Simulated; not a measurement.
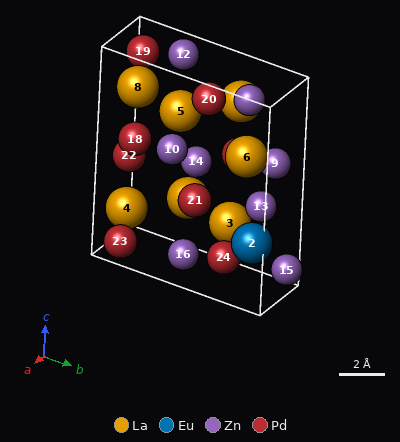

*The structure (spheres-only view of the cell of the calculation, seen slightly off an axis; atoms are numbered from 1 in the order of the input). An atom can appear more than once, as a periodic image.*

Single-point calculation of La7EuZn8Pd8 (part 1 of 2)

La7EuZn8Pd8 (24 atoms in the cell), computed with DFT PBE, scalar-relativistic, plane waves, PAW, spin-polarised.

The structure derives from a Materials Project entry. It belongs to a series of runs on one base structure; here: search for the state of the open shells. Figures and captions count atoms from 1; the log counts them from 0 in places.

Input
```yaml
crystal:
  lattice:
    - [-7.2795362769, -4.4053272228, -0.0054525226]
    - [7.2795362769, -4.4053272228, 0.0054525226]
    - [-0.0061433937, 4.4053272228, 8.2019022897]
  atoms:
    - { symbol: La, position: [0.4027808558, 0.4178208386, 0.3089014667] }
    - { symbol: Eu, position: [0.8951665558, 0.9098712756, 0.3059709679], spin: 6.0 }
    - { symbol: La, position: [0.0917611871, 0.6037106825, 0.1992550213] }
    - { symbol: La, position: [0.5890257767, 0.1035026057, 0.1965825302] }
    - { symbol: La, position: [0.3519596182, 0.338840881, 0.6959797813] }
    - { symbol: La, position: [0.8586676857, 0.8460391907, 0.6981903967] }
    - { symbol: La, position: [0.1610031543, 0.6490516464, 0.80477046] }
    - { symbol: La, position: [0.6617438821, 0.150360874, 0.8019754121] }
    - { symbol: Zn, position: [0.2059146456, 0.8757644321, 0.5794646991] }
    - { symbol: Zn, position: [0.703737943, 0.3758839665, 0.5740626145] }
    - { symbol: Zn, position: [0.6301419978, 0.7981937748, 0.9224858073] }
    - { symbol: Zn, position: [0.1252041422, 0.2916932381, 0.9213920447] }
    - { symbol: Zn, position: [0.5484579557, 0.8784568696, 0.4237677104] }
    - { symbol: Zn, position: [0.0516338948, 0.3814254311, 0.4223971562] }
    - { symbol: Zn, position: [0.1260265289, 0.9551142694, 0.0814204878] }
    - { symbol: Zn, position: [0.6223391524, 0.4541380398, 0.0804644199] }
    - { symbol: Pd, position: [0.408285954, 0.7009520375, 0.6020032319] }
    - { symbol: Pd, position: [0.9068909062, 0.2000269387, 0.6023560917] }
    - { symbol: Pd, position: [0.3073052361, 0.0933791849, 0.9035647573] }
    - { symbol: Pd, position: [0.807726022, 0.598467572, 0.8960391966] }
    - { symbol: Pd, position: [0.8467332111, 0.5546319109, 0.401248865] }
    - { symbol: Pd, position: [0.3397634902, 0.0501671413, 0.397508671] }
    - { symbol: Pd, position: [0.9443513626, 0.1531934479, 0.1013027381] }
    - { symbol: Pd, position: [0.4459044252, 0.6530183319, 0.0980681609] }
basis:
  ecutwfc: 420
kpoints:
  mp_grid: { grid: [1, 1, 1], shift: [0.0, 0.0, 0.0] }
hamiltonian:
  xc: pbe
scf:
  occupations: { method: gaussian, width: 0.05 }
output:
  forces: true
  stress: true
  eigenvalues: true
  populations: true
  hubbard: { sites: [{ species: Eu, l: f }] }
magnetization:
  spin_polarized: true
```

Run on 8 threads of Arm Neoverse V2, 24 GiB of memory available, shared host.

Launch command:
```bash
dft run input.yaml --threads 8 --pin off --max-ram 14336MiB --backend cpu --events-out ev --progress --plain --runs-dir out
```

Output
```
Warning: where an SCF of this run starts from atoms to list the orders of its open shells, Eu (site 1, from 0) starts with 6.32 μB on its 4f shell, in the place of the 6.00 μB that the deck gives it: an open f shell starts with all that it can hold by Hund's first rule. To start from spheres of the given moment, type scf.initial_density.shell_occupations: []
La: projections on atomic orbitals take those of the free atom [Kr 4d10] 4f0 5s2 5p6 5d1 6s2, of charge +0.00 (hamiltonian.pseudopotentials.projection_atoms); the dataset's partial waves leave at most 1.9e-5 of an orbital's norm unspanned inside its sphere
Eu: projections on atomic orbitals take those of the free atom [Kr 4d10] 4f7 5s2 5p6 5d0 6s2, of charge +0.00 (hamiltonian.pseudopotentials.projection_atoms); the dataset's partial waves leave at most 1.0e-3 of an orbital's norm unspanned inside its sphere
Engine: dft, aarch64-unknown-linux-gnu
Pseudopotentials: kind: paw
Pseudopotential: La, paw, valence charge 11, recommended cutoff 420 eV (normal), La.paw
Pseudopotential: Eu, paw, valence charge 17, recommended cutoff 420 eV (normal), Eu.paw
Pseudopotential: Zn, paw, valence charge 12, recommended cutoff 420 eV (normal), Zn.paw
Pseudopotential: Pd, paw, valence charge 18, recommended cutoff 420 eV (normal), Pd.paw
Functional definition: PBE
  parameter kappa = 0.804
  parameter beta = 0.06672455060314922
  exchange = pbe_x(kappa = kappa, mu = beta*pi^2/3)
  correlation = pbe_c(beta = beta)
Crystal: 24 atoms, lattice volume = 526.050 Å³
Basis set: ecut = 420 eV, 10297 PW (Γ), exchange–correlation on 120×120×128 points (8 copies of the dense FFT grid, shifted against one another)
Bands: 204, of which v1, the nominal top of the filled ones, is band 167 counted from 1 (166 counted from 0)
Symmetry: 1 space group operations
Space group: P1 (ITA 1), of the structure as read, at distance tolerance 8.1e-5 Å
Magnetic group: BNS 1.1 (UNI 1), of the structure as read, at distance tolerance 8.1e-5 Å
k-points: 1
Non-local potential: La, projectors of the file, l = 0: 3, l = 1: 2, l = 2: 2, l = 3: 3
Non-local potential: Eu, projectors of the file, l = 0: 3, l = 1: 2, l = 2: 2, l = 3: 3
Non-local potential: Zn, projectors of the file, l = 0: 2, l = 1: 2, l = 2: 3, l = 3: 1
Non-local potential: Pd, projectors of the file, l = 0: 2, l = 1: 2, l = 2: 2, l = 3: 1
PAW form: soft (Blöchl's): semilocal exchange-correlation on the pseudo side does not see the compensation charge
PAW one-centre angular grid: La, 590 points (default); XC on 64 Gauss nodes
PAW one-centre angular grid: Eu, 590 points (default); XC on 64 Gauss nodes
PAW one-centre angular grid: Zn, 590 points (default); XC on 64 Gauss nodes
PAW one-centre angular grid: Pd, 590 points (default); XC on 64 Gauss nodes
Initial density: superposition of atomic densities (chi_scale 0.1, normalization cell, long waves kept (reshape's long-wave potential 0.03 eV rms))
Starting moments: Σ|m| = 6 μB on 1 of 24 sites
Initial wavefunctions: pseudopotential atomic-orbital guess
Functional: x = pbe(κ = 0.804, μ = 0.2195149727645171), c = pbe(β = 0.06672455060314922)
SCF iter   1: F=—  HF=-135078.379132 eV  |F-HF|=—  |Δ(HF+E_count)|=         —  Δρ=3.80e-1 (↑3.80e-1 ↓3.80e-1)  dr2=6.10e3  dr2_m=4.20e-1  M=6.749 μB ∫|m|=7.247 μB  β_m=0.30  ethr=3.10e-3  ⟨swp⟩=9.0  Hψ=1572  notcnv=0
Mixer restart at iter 1: flushing history
preconditioner: auto → Kerker (q_TF=auto, 2.529 Å⁻¹)  [metal: Δε(μ)=0.011 eV  Ē_g=6.637 eV  σ=0.050 eV  W_gap=0.12  n_scr=144 (ndim 8)  ℏωp=25.8 eV  f_vac=0.000  D(μ)=167.46/eV (n_scr^D=3856)]
spin=Collinear: Kerker preconditioning applied to the charge; magnetization (m = ρ↑ − ρ↓) channel mixes plain (no charge-response kernel on spin).
SCF iter   2: F=—  HF=-134952.924868 eV  |F-HF|=—  |Δ(HF+E_count)|=    1.25e2  Δρ=1.01e-1 (↑1.01e-1 ↓1.01e-1)  dr2=2.40e2  dr2_m=1.80e-1  M=6.730 μB ∫|m|=7.285 μB  β_m=0.27  ethr=3.10e-3  ⟨swp⟩=16.5  Hψ=3718  notcnv=0  defer=33
SCF iter   3: F=—  HF=-134915.467889 eV  |F-HF|=—  |Δ(HF+E_count)|=    3.75e1  Δρ=6.90e-2 (↑6.90e-2 ↓6.90e-2)  dr2=1.18e2  dr2_m=1.08e-1  M=6.518 μB ∫|m|=7.373 μB  β_m=0.64  ethr=3.10e-3  ⟨swp⟩=5.0  Hψ=852  notcnv=0  defer=52
SCF iter   4: F=—  HF=-134875.915447 eV  |F-HF|=—  |Δ(HF+E_count)|=    3.96e1  Δρ=2.41e-2 (↑2.41e-2 ↓2.39e-2)  dr2=1.52e1  dr2_m=1.81e-2  M=6.451 μB ∫|m|=7.850 μB  β_m=0.79  ethr=3.10e-3  ⟨swp⟩=5.0  Hψ=1203  notcnv=0  defer=52
SCF iter   5: F=—  HF=-134870.219294 eV  |F-HF|=—  |Δ(HF+E_count)|=    5.70e0  Δρ=8.15e-3 (↑8.15e-3 ↓8.14e-3)  dr2=2.36e0  dr2_m=3.72e-3  M=6.700 μB ∫|m|=8.444 μB  β_m=0.90  ethr=3.10e-3  ⟨swp⟩=4.5  Hψ=790  notcnv=0  defer=52
SCF iter   6: F=—  HF=-134870.002126 eV  |F-HF|=—  |Δ(HF+E_count)|=   2.17e-1  Δρ=6.63e-3 (↑6.60e-3 ↓6.63e-3)  dr2=1.56e0  dr2_m=1.53e-3  M=6.765 μB ∫|m|=8.783 μB  β_m=0.71  ethr=7.05e-4  ⟨swp⟩=4.0  Hψ=712  notcnv=0  defer=52
SCF iter   7: F=—  HF=-134869.784132 eV  |F-HF|=—  |Δ(HF+E_count)|=   2.18e-1  Δρ=4.82e-3 (↑4.75e-3 ↓4.82e-3)  dr2=9.23e-1  dr2_m=8.12e-4  M=6.750 μB ∫|m|=8.852 μB  β_m=0.66  ethr=4.66e-4  ⟨swp⟩=3.5  Hψ=712  notcnv=0  defer=52
SCF iter   8: F=—  HF=-134869.608497 eV  |F-HF|=—  |Δ(HF+E_count)|=   1.76e-1  Δρ=2.71e-3 (↑2.71e-3 ↓2.69e-3)  dr2=3.12e-1  dr2_m=5.79e-4  M=6.623 μB ∫|m|=8.980 μB  β_m=0.83  ethr=2.76e-4  ⟨swp⟩=5.0  Hψ=608  notcnv=0  defer=52
SCF iter   9: F=—  HF=-134869.558130 eV  |F-HF|=—  |Δ(HF+E_count)|=   5.04e-2  Δρ=1.67e-3 (↑1.65e-3 ↓1.67e-3)  dr2=1.02e-1  dr2_m=7.35e-4  M=6.405 μB ∫|m|=9.055 μB  β_m=0.82  ethr=9.35e-5  ⟨swp⟩=4.5  Hψ=630  notcnv=0  defer=52
SCF iter  10: F=—  HF=-134869.536983 eV  |F-HF|=—  |Δ(HF+E_count)|=   2.11e-2  Δρ=5.38e-4 (↑5.38e-4 ↓4.34e-4)  dr2=4.64e-3  dr2_m=6.18e-4  M=6.194 μB ∫|m|=9.154 μB  β_m=0.91  ethr=3.06e-5  ⟨swp⟩=6.0  Hψ=782  notcnv=0  defer=52
SCF iter  11: F=—  HF=-134869.540446 eV  |F-HF|=—  |Δ(HF+E_count)|=   3.46e-3  Δρ=3.90e-4 (↑3.90e-4 ↓2.71e-4)  dr2=1.78e-3  dr2_m=3.43e-4  M=6.086 μB ∫|m|=9.204 μB  β_m=0.95  ethr=1.39e-6  ⟨swp⟩=3.0  Hψ=763  notcnv=0  defer=52
SCF iter  12: F=—  HF=-134869.542125 eV  |F-HF|=—  |Δ(HF+E_count)|=   1.68e-3  Δρ=3.27e-4 (↑3.27e-4 ↓2.19e-4)  dr2=1.32e-3  dr2_m=2.12e-4  M=6.035 μB ∫|m|=9.233 μB  β_m=0.98  ethr=5.34e-7  ⟨swp⟩=3.0  Hψ=698  notcnv=0  defer=52
SCF iter  13: F=—  HF=-134869.543146 eV  |F-HF|=—  |Δ(HF+E_count)|=   1.02e-3  Δρ=2.93e-4 (↑2.93e-4 ↓1.66e-4)  dr2=1.33e-3  dr2_m=1.20e-4  M=6.006 μB ∫|m|=9.248 μB  β_m=0.99  ethr=3.95e-7  ⟨swp⟩=3.0  Hψ=694  notcnv=0  defer=52
SCF iter  14: F=—  HF=-134869.543932 eV  |F-HF|=—  |Δ(HF+E_count)|=   7.86e-4  Δρ=3.20e-4 (↑3.20e-4 ↓2.02e-4)  dr2=1.82e-3  dr2_m=4.68e-5  M=5.985 μB ∫|m|=9.255 μB  β_m=0.78  ethr=3.95e-7  ⟨swp⟩=3.0  Hψ=711  notcnv=0  defer=52
SCF iter  15: F=—  HF=-134869.543762 eV  |F-HF|=—  |Δ(HF+E_count)|=   1.70e-4  Δρ=1.08e-4 (↑1.08e-4 ↓9.93e-5)  dr2=2.43e-4  dr2_m=1.71e-5  M=5.975 μB ∫|m|=9.261 μB  β_m=0.75  ethr=3.95e-7  ⟨swp⟩=3.0  Hψ=709  notcnv=0  defer=52
SCF iter  16: F=—  HF=-134869.543741 eV  |F-HF|=—  |Δ(HF+E_count)|=   2.14e-5  Δρ=5.72e-5 (↑4.48e-5 ↓5.72e-5)  dr2=5.00e-5  dr2_m=4.36e-6  M=5.977 μB ∫|m|=9.257 μB  β_m=0.75  ethr=7.29e-8  ⟨swp⟩=2.5  Hψ=660  notcnv=0  defer=52
SCF iter  17: F=—  HF=-134869.544321 eV  |F-HF|=—  |Δ(HF+E_count)|=   5.80e-4  Δρ=4.62e-5 (↑4.62e-5 ↓1.85e-5)  dr2=2.28e-5  dr2_m=2.98e-6  M=5.979 μB ∫|m|=9.255 μB  β_m=0.75  ethr=1.50e-8  ⟨swp⟩=2.5  Hψ=771  notcnv=0  defer=52
SCF iter  18: F=—  HF=-134869.544328 eV  |F-HF|=—  |Δ(HF+E_count)|=   6.93e-6  Δρ=1.66e-5 (↑1.66e-5 ↓1.53e-5)  dr2=1.39e-6  dr2_m=8.93e-7  M=5.977 μB ∫|m|=9.257 μB  β_m=0.77  ethr=6.84e-9  ⟨swp⟩=2.5  Hψ=748  notcnv=0  defer=52
SCF iter  19: F=—  HF=-134869.544334 eV  |F-HF|=—  |Δ(HF+E_count)|=   5.85e-6  Δρ=1.10e-5 (↑1.10e-5 ↓8.48e-6)  dr2=1.49e-6  dr2_m=1.87e-7  M=5.979 μB ∫|m|=9.256 μB  β_m=0.66  ethr=4.16e-10  ⟨swp⟩=4.0  Hψ=843  notcnv=0  defer=52
SCF iter  20: F=—  HF=-134869.544334 eV  |F-HF|=—  |Δ(HF+E_count)|=   2.60e-7  Δρ=5.74e-6 (↑5.74e-6 ↓4.20e-6)  dr2=3.35e-7  dr2_m=7.93e-8  M=5.979 μB ∫|m|=9.256 μB  β_m=0.83  ethr=4.16e-10  ⟨swp⟩=3.0  Hψ=680  notcnv=0  defer=52
SCF iter  21: F=—  HF=-134869.544335 eV  |F-HF|=—  |Δ(HF+E_count)|=   3.88e-7  Δρ=4.04e-6 (↑4.04e-6 ↓2.60e-6)  dr2=1.56e-7  dr2_m=2.66e-8  M=5.979 μB ∫|m|=9.256 μB  β_m=0.88  ethr=1.00e-10  ⟨swp⟩=3.5  Hψ=777  notcnv=0  defer=52
SCF iter  22: F=—  HF=-134869.544335 eV  |F-HF|=—  |Δ(HF+E_count)|=   1.43e-7  Δρ=2.77e-6 (↑2.77e-6 ↓2.77e-6)  dr2=8.04e-8  dr2_m=1.07e-8  M=5.979 μB ∫|m|=9.256 μB  β_m=0.72  ethr=4.67e-11  ⟨swp⟩=3.0  Hψ=746  notcnv=0  defer=52
SCF iter  23: F=-134869.544335 eV  HF=-134869.544335 eV  |F-HF|=8.61e-9  |Δ(HF+E_count)|=   2.13e-8  Δρ=1.49e-6 (↑1.47e-6 ↓1.49e-6)  dr2=2.51e-8  dr2_m=5.43e-9  M=5.979 μB ∫|m|=9.256 μB  ethr=2.41e-11  ⟨swp⟩=21.0  Hψ=3673  notcnv=0
SCF 1 converged in 23 iterations: F = -134869.544335 eV  dr2 = 2.51e-8
  greatest PAW one-centre occupation: 1.000 electrons in one spin orbital (limit 2), on the Eu atom at site 1 (counted from 0), in its partial waves of l = 0
```

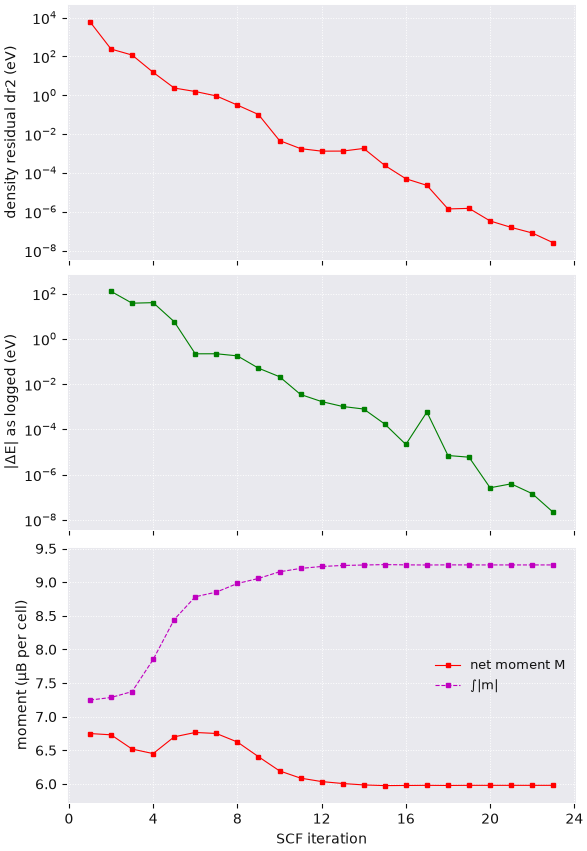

*Convergence of the self-consistent field: density residual dr2, size of the energy change and magnetic moment against the SCF iteration.*

The residual falls almost steadily, with no more than small rises. The net moment goes from 6.7 to 6.0 μB per cell.

```
SCF converged after 23 iterations
Magnetization: 5.9787 μB (169.9894 up, 164.0106 down)
Absolute magnetization: 9.3006 μB (∫|ρ↑−ρ↓|, with the PAW one-centre terms)
Spin contamination: 1.6772 ħ² per cell (⟨S²⟩ above its minimum at these occupations)
Per-site moments (μB) at R_I (Å): [(-0.04680364356345973, 1.2773368646463112), (6.694638293526536, 1.278897168627888), (-0.011381075357840097, 1.272042556115566), (-0.012693893818432153, 1.2827617642151168), (-0.06544226029397913, 1.2941491980368829), (-0.06043948545648754, 1.2689651638161024), (-0.02372084633503758, 1.2804234427344205), (-0.026284781122698248, 1.2680504501170233), (0.015290479099470391, 1.089649358186638), (0.03982884104391799, 1.077520300473895), (-0.033484452362002086, 1.0840402905740127), (-0.04467766216758355, 1.0999079331922563), (-0.03151703150001981, 1.0900967451638657), (-0.034360917629737385, 1.093594727138628), (-0.0018470637832150982, 1.093506339583115), (-0.0003657951672677149, 1.0949691654334437), (-0.00985127304460192, 1.0900967451638657), (-0.014759636025497487, 1.0988898263697955), (0.0036106945799318415, 1.093506339583115), (-0.0013457810081331765, 1.0945736609259769), (-0.022621738787753747, 1.077520300473895), (-0.024321248143348607, 1.089649358186638), (0.006749488951346845, 1.0840402905740127), (0.008296400213569647, 1.0994443884662557)]
Free energy (F): -134869.544335 eV
Harris-Foulkes:  -134869.544335 eV  (|F-HF|=8.61e-9)
Internal energy: -134869.534431 eV  (E = F + TS)
E sigma→0 (E₀):  -134869.539383 eV
Entropy (-TS):   -0.009904 eV (-0.413 meV/atom)
Fermi energy:    13.096933 eV
--- Per-component energies (eV) ---
  E_band       = -1588.764376
  E_kinetic    = 6873.409389
  E_local      = -38327.223798  (includes V_loc(G=0)·N_el)
  E_nonlocal   = 7740.563035
  E_hartree    = 15957.219847
  E_xc         = -3613.226957
  E_vxc        = -3360.882291  (∫ρ·V_xc dr)
  E_paw        = -88895.193464  (= ΣΔE_a)
  E_vpaw       = -6429.088069  (= ΣTr[D̂ρ^β])
  E_aug_tail   = -0.001269  (compensation charges beyond the density's cutoff)
  E_ewald      = -34605.081213
  E_smearing   = -0.009904  (= −TS)
  E_closure    = -0.000000  (closes the sum)
  Σ components = -134869.544335   (vs F -134869.544335, Δ=0.00e0)
```

Cost: the PBE single point behind this (24 atoms in its input) needed 9.3 s of wall time on 8 threads of Arm Neoverse V2. The machine was shared, so the time is rough. The program was a development build.
